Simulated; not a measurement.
# C₄H₆O: one molecule under many settings, part 2 of 2

Gaussian basis; the settings change from run to run. The steps go on from the part before.

## 6. wB97X-V/cc-pVTZ-DK

The input, in.yaml:

```yaml
crystal:
  periodic: [false, false, false]
  atoms:
    - {symbol: C, position_ang: [-2.525281, 1.290723, 0.521300]}
    - {symbol: C, position_ang: [-1.445708, 0.898804, 0.177499]}
    - {symbol: C, position_ang: [-0.135648, 0.448671, -0.259174]}
    - {symbol: O, position_ang: [0.228786, -0.725138, 0.418474]}
    - {symbol: C, position_ang: [1.491109, -1.181698, 0.013910]}
    - {symbol: H, position_ang: [-3.484186, 1.633700, 0.830475]}
    - {symbol: H, position_ang: [-0.155289, 0.276621, -1.347260]}
    - {symbol: H, position_ang: [0.601944, 1.246165, -0.075108]}
    - {symbol: H, position_ang: [1.510920, -1.416545, -1.059626]}
    - {symbol: H, position_ang: [1.703889, -2.088706, 0.578746]}
    - {symbol: H, position_ang: [2.274864, -0.439596, 0.221364]}
basis:
  gaussian: {orbitals: cc-pVTZ-DK}
hamiltonian: {xc: {name: wB97X-V}}
output: {forces: true}
```

On the command line:

```console
$ dft run in.yaml --threads 4 --pin off --events-out ev --progress --plain --max-ram 10444MiB
```

Log (excerpt; [...] marks lines left out):

```text
Functional definition: wB97X-V
  name "wB97X-V"
  cite "Mardirossian & Head-Gordon, Phys. Chem. Chem. Phys. 16, 9904 (2014) doi:10.1039/C3CP54374A"
  cite "Becke, J. Chem. Phys. 107, 8554 (1997) doi:10.1063/1.475007"
  cite "Vydrov & Van Voorhis, J. Chem. Phys. 133, 244103 (2010) doi:10.1063/1.3521275"
[...]
      + integral(e_c_pw_opposite_spin*poly(b97_u_opposite, cos0, cos1)) + vv10(b, c)
1187 factors; their error is unknown
309 factors; integrals over basis functions are off by at most 1.1e-5 eV
[...]
mean field -6293.57009205 eV, -231.2844349478 hartree, gradient 3.8e-5 eV, S^2 0.000000; 0 other end points of the search recorded, 0 dependent functions left out
[...]
reference -6293.57009009 eV, -231.2844348757 hartree; 19, 19 occupied and 215, 215 virtual orbitals, 1187 factors
Total energy: -6293.57009009 eV, -231.2844348757 hartree
Relativity: scalar
[...]
Atom 1 at    -1.445708     0.898804     0.177499 Å, force    -0.551088     0.173743     0.195749 eV/Å
Atom 2 at    -0.135648     0.448671    -0.259174 Å, force     0.345678     0.096403    -0.279341 eV/Å
Atom 3 at     0.228786    -0.725138     0.418474 Å, force    -0.203063    -0.092352     0.191393 eV/Å
Atom 4 at     1.491109    -1.181698     0.013910 Å, force     0.236392    -0.098226    -0.066094 eV/Å
Atom 5 at    -3.484186     1.633700     0.830475 Å, force    -0.019999     0.005343     0.008006 eV/Å
Atom 6 at    -0.155289     0.276621    -1.347260 Å, force    -0.005090    -0.005110     0.014344 eV/Å
Atom 7 at     0.601944     1.246165    -0.075108 Å, force    -0.009660    -0.011013     0.006655 eV/Å
Atom 8 at     1.510920    -1.416545    -1.059626 Å, force    -0.005668    -0.000424    -0.013803 eV/Å
Atom 9 at     1.703889    -2.088706     0.578746 Å, force     0.009569    -0.013563     0.004666 eV/Å
Atom 10 at     2.274864    -0.439596     0.221364 Å, force     0.005053     0.013428     0.004393 eV/Å
Dipole moment:     0.234749     0.071693    -0.194619 e Å
```

Wall time 7.5 s (4 threads of Arm Neoverse V1, shared host); peak memory 0.7 GiB.

Largest force 0.610 eV/Å, dipole 1.50 D.

## 7. revPBE0/pcseg-2

This run has a grid of angular degree 23, high accuracy.

in.yaml, as its differences from that of step 6:

```diff
@@ -15,4 +15,5 @@
 basis:
-  gaussian: {orbitals: cc-pVTZ-DK}
-hamiltonian: {xc: {name: wB97X-V}}
+  gaussian: {orbitals: pcseg-2, final_grid: {core_spheres: 8, valence_spheres: 7, degree: 23}}
+hamiltonian: {xc: {name: revPBE0}}
+accuracy: high
 output: {forces: true}
```

Same command.

Log (excerpt; [...] marks lines left out):

```text
Functional definition: revPBE0
  name "revPBE0"
  cite "Zhang & Yang, Phys. Rev. Lett. 80, 890 (1998) doi:10.1103/PhysRevLett.80.890"
  cite "Adamo & Barone, J. Chem. Phys. 110, 6158 (1999) doi:10.1063/1.478522"
  cite "Perdew, Burke & Ernzerhof, Phys. Rev. Lett. 77, 3865 (1996) doi:10.1103/PhysRevLett.77.3865"
[...]
4216 factors; integrals over basis functions are off by at most 2.2e-8 eV
[...]
mean field -6289.69080401 eV, -231.1418737417 hartree, gradient 8.6e-8 eV, S^2 0.000000; 0 other end points of the search recorded, 0 dependent functions left out
[...]
reference -6289.69080821 eV, -231.1418738962 hartree; 19, 19 occupied and 215, 215 virtual orbitals, 4216 factors
Total energy: -6289.69080821 eV, -231.1418738962 hartree
Atom 0 at    -2.525281     1.290723     0.521300 Å, force    -0.132574     0.053031     0.038291 eV/Å
Atom 1 at    -1.445708     0.898804     0.177499 Å, force    -0.059595     0.028297     0.014075 eV/Å
Atom 2 at    -0.135648     0.448671    -0.259174 Å, force     0.074073     0.123573    -0.138357 eV/Å
Atom 3 at     0.228786    -0.725138     0.418474 Å, force    -0.060898    -0.088357     0.103569 eV/Å
Atom 4 at     1.491109    -1.181698     0.013910 Å, force     0.155528    -0.062754    -0.044835 eV/Å
Atom 5 at    -3.484186     1.633700     0.830475 Å, force     0.023303    -0.011471    -0.004953 eV/Å
Atom 6 at    -0.155289     0.276621    -1.347260 Å, force     0.002907     0.006736     0.028238 eV/Å
Atom 7 at     0.601944     1.246165    -0.075108 Å, force    -0.018669    -0.020973    -0.008052 eV/Å
Atom 8 at     1.510920    -1.416545    -1.059626 Å, force     0.012792    -0.012259     0.023583 eV/Å
Atom 9 at     1.703889    -2.088706     0.578746 Å, force     0.003875     0.013578    -0.012655 eV/Å
Atom 10 at     2.274864    -0.439596     0.221364 Å, force    -0.000741    -0.029402     0.001097 eV/Å
Dipole moment:     0.241914     0.072866    -0.199781 e Å
```

Wall time 14 s (4 threads of Arm Neoverse V1, shared host); peak memory 1.5 GiB.

Largest force 0.200 eV/Å, dipole 1.55 D.

## 8. SPW92/cc-pVTZ-DK

Set apart from the defaults: the search for lower states set to full.

in.yaml, as its differences from that of step 7:

```diff
@@ -15,5 +15,4 @@
 basis:
-  gaussian: {orbitals: pcseg-2, final_grid: {core_spheres: 8, valence_spheres: 7, degree: 23}}
-hamiltonian: {xc: {name: revPBE0}}
-accuracy: high
-output: {forces: true}
+  gaussian: {orbitals: cc-pVTZ-DK}
+hamiltonian: {xc: {name: SPW92}}
+scf: {lower_state_search: full}
```

Launched as before.

Log:

```text
Functional definition: SPW92
  name "SPW92"
  cite "Dirac, Proc. Camb. Phil. Soc. 26, 376 (1930) doi:10.1017/S0305004100016108"
  cite "Slater, Phys. Rev. 81, 385 (1951) doi:10.1103/PhysRev.81.385"
  cite "Perdew & Wang, Phys. Rev. B 45, 13244 (1992) doi:10.1103/PhysRevB.45.13244"
  exchange = slater_x
  correlation = pw_c
1187 factors; their error is unknown
mean field evaluation 1: about -6228.8773 eV, gradient 7.2e1 eV
mean field evaluation 2: about -6215.9306 eV, gradient 1.0e2 eV
mean field evaluation 4: about -6240.6506 eV, gradient 1.3e1 eV
mean field evaluation 8: about -6241.0298 eV, gradient 2.7e-1 eV
mean field evaluation 16: about -6241.0008 eV, gradient 1.2e-4 eV
mean field -6241.00080255 eV, -229.3525491915 hartree, gradient 3.4e-5 eV, S^2 0.000000; 0 other end points of the search recorded, 0 dependent functions left out
reference -6241.00084044 eV, -229.3525505838 hartree; 19, 19 occupied and 215, 215 virtual orbitals, 1187 factors
Total energy: -6241.00084044 eV, -229.3525505838 hartree
Relativity: scalar
```

Run time: 1.1 s. Hardware: 4 threads of Arm Neoverse V1, shared host.

## 9. rPW86-PBE/STO-3G

Set apart from the defaults: charge +1, multiplicity 2, restricted open-shell orbitals, rVV10 dispersion.

in.yaml, as its differences from that of step 8:

```diff
@@ -15,4 +15,5 @@
 basis:
-  gaussian: {orbitals: cc-pVTZ-DK}
-hamiltonian: {xc: {name: SPW92}}
-scf: {lower_state_search: full}
+  gaussian: {orbitals: STO-3G}
+total_charge: 1
+magnetization: {spin_polarized: false, initial_magnetization: 1}
+hamiltonian: {xc: {name: rPW86-PBE}, dispersion: rvv10}
```

Launched as before.

Log (excerpt; [...] marks lines left out):

```text
Functional definition: rPW86-PBE+rVV10
  name "rPW86-PBE+rVV10"
  cite "Murray, Lee & Langreth, J. Chem. Theory Comput. 5, 2754 (2009) doi:10.1021/ct900365q"
  cite "Perdew, Burke & Ernzerhof, Phys. Rev. Lett. 77, 3865 (1996) doi:10.1103/PhysRevLett.77.3865"
  cite "Vydrov & Van Voorhis, J. Chem. Phys. 133, 244103 (2010) doi:10.1063/1.3521275"
  cite "Sabatini, Gorni & de Gironcoli, Phys. Rev. B 87, 041108(R) (2013) doi:10.1103/PhysRevB.87.041108"
  parent "pbe"
[...]
433 factors; integrals over basis functions are off by at most 3.3e-5 eV
[...]
mean field -6211.52083128 eV, -228.2691802295 hartree, gradient 9.5e-6 eV, S^2 0.750000; 6 other end points of the search recorded, 0 dependent functions left out
reference -6211.52090426 eV, -228.2691829115 hartree; 19, 18 occupied and 12, 13 virtual orbitals, 433 factors
Total energy: -6211.52090426 eV, -228.2691829115 hartree
```

It took 5.5 s on 4 threads of Arm Neoverse V1, shared host.

## 10. wB97X/def2-SVP

Options: the search for lower states set to full.

in.yaml, as its differences from that of step 9:

```diff
@@ -15,5 +15,5 @@
 basis:
-  gaussian: {orbitals: STO-3G}
-total_charge: 1
-magnetization: {spin_polarized: false, initial_magnetization: 1}
-hamiltonian: {xc: {name: rPW86-PBE}, dispersion: rvv10}
+  gaussian: {orbitals: def2-SVP}
+hamiltonian: {xc: {name: wB97X}}
+scf: {lower_state_search: full}
+output: {forces: true}
```

Launched as before.

Log (excerpt; [...] marks lines left out):

```text
Functional definition: wB97X
  name "wB97X"
  cite "Chai & Head-Gordon, J. Chem. Phys. 128, 084106 (2008) doi:10.1063/1.2834918"
  cite "Becke, J. Chem. Phys. 107, 8554 (1997) doi:10.1063/1.475007"
[...]
  # The coefficients of nought are those of the uniform gas.
[...]
      + exact_x_lr(omega)
[...]
      + integral(e_c_pw_opposite_spin*poly(b97_u_opposite, 1, cos1, cos2, cos3, cos4))
1026 factors; integrals over basis functions are off by at most 1.2e-3 eV
262 factors; integrals over basis functions are off by at most 1.1e-5 eV
[...]
mean field -6283.76634613 eV, -230.9241539304 hartree, gradient 2.0e-5 eV, S^2 0.000000; 0 other end points of the search recorded, 0 dependent functions left out
[...]
reference -6283.76631830 eV, -230.9241529076 hartree; 19, 19 occupied and 81, 81 virtual orbitals, 1026 factors
Total energy: -6283.76631830 eV, -230.9241529076 hartree
[...]
Atom 1 at    -1.445708     0.898804     0.177499 Å, force     0.333113    -0.088062    -0.130902 eV/Å
Atom 2 at    -0.135648     0.448671    -0.259174 Å, force     0.239330    -0.462144     0.209720 eV/Å
Atom 3 at     0.228786    -0.725138     0.418474 Å, force     0.140613     0.112039    -0.169336 eV/Å
Atom 4 at     1.491109    -1.181698     0.013910 Å, force    -0.447515     0.099852     0.190713 eV/Å
Atom 5 at    -3.484186     1.633700     0.830475 Å, force    -0.419858     0.149064     0.136418 eV/Å
Atom 6 at    -0.155289     0.276621    -1.347260 Å, force    -0.007440    -0.009151    -0.273369 eV/Å
Atom 7 at     0.601944     1.246165    -0.075108 Å, force     0.167758     0.215113     0.020909 eV/Å
Atom 8 at     1.510920    -1.416545    -1.059626 Å, force     0.036367    -0.067929    -0.282994 eV/Å
Atom 9 at     1.703889    -2.088706     0.578746 Å, force     0.105514    -0.261524     0.136546 eV/Å
Atom 10 at     2.274864    -0.439596     0.221364 Å, force     0.229052     0.178652     0.040374 eV/Å
Dipole moment:     0.243095     0.087577    -0.211706 e Å
```

It took 2.8 s on 4 threads of Arm Neoverse V1, shared host.

Largest force 0.561 eV/Å, dipole 1.60 D.

## 11. The runs in one table

| level | charge | multiplicity | geometry | functions | energy (eV) | time |
| --- | --- | --- | --- | --- | --- | --- |
| wB97X-V/def2-mTZVPP | 0 | 1 | relaxed | 130 | -6290.378 | 5.5 s |
| BLYP/6-31++G** | 0 | 1 | relaxed | 131 | -6288.589 | 1.6 s |
| PBE0/pcseg-2 | 1 | 2 | shaken | 234 | -6271.714 | 38 s |
| PBEsol/pcseg-2 | 1 | 2 | relaxed | 234 | -6250.319 | 26 s |
| wB97X-V/cc-pVTZ-DK | 0 | 1 | relaxed | 234 | -6293.570 | 7.5 s |
| revPBE0/pcseg-2 | 0 | 1 | relaxed | 234 | -6289.691 | 14 s |
| SPW92/cc-pVTZ-DK | 0 | 1 | relaxed | 234 | -6241.001 | 1.1 s |
| rPW86-PBE/STO-3G | 1 | 2 | relaxed | 31 | -6211.521 | 5.5 s |
| wB97X/def2-SVP | 0 | 1 | relaxed | 100 | -6283.766 | 2.8 s |

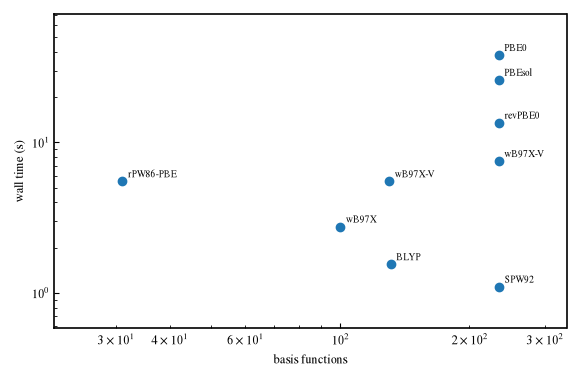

Wall time against the number of basis functions (shared host).

## 12. Results

This closing draws on all 2 parts.

| quantity | value |
| --- | --- |
| runs | 9 |
| quickest | SPW92/cc-pVTZ-DK, 1.1 s |
| slowest | PBE0/pcseg-2, 38 s |
| spread of total energies, same state and geometry | 52.6 eV |
| dipole, same state and geometry | 1.50 to 1.63 D |

What this shows: PBE0/pcseg-2 took 35 times as long as SPW92/cc-pVTZ-DK. The jobs differ in tasks and options as well as level. Total energies at one charge and spin differ by 53 eV between levels, so only differences within one level mean anything. At the PBE0-D4/def2-TZVP geometry and in the same state, runs without warnings or point charges leave forces up to 1.85 eV/Å (BLYP/6-31++G**). At that geometry and state the dipole changes by 9 % between the lowest and highest value.
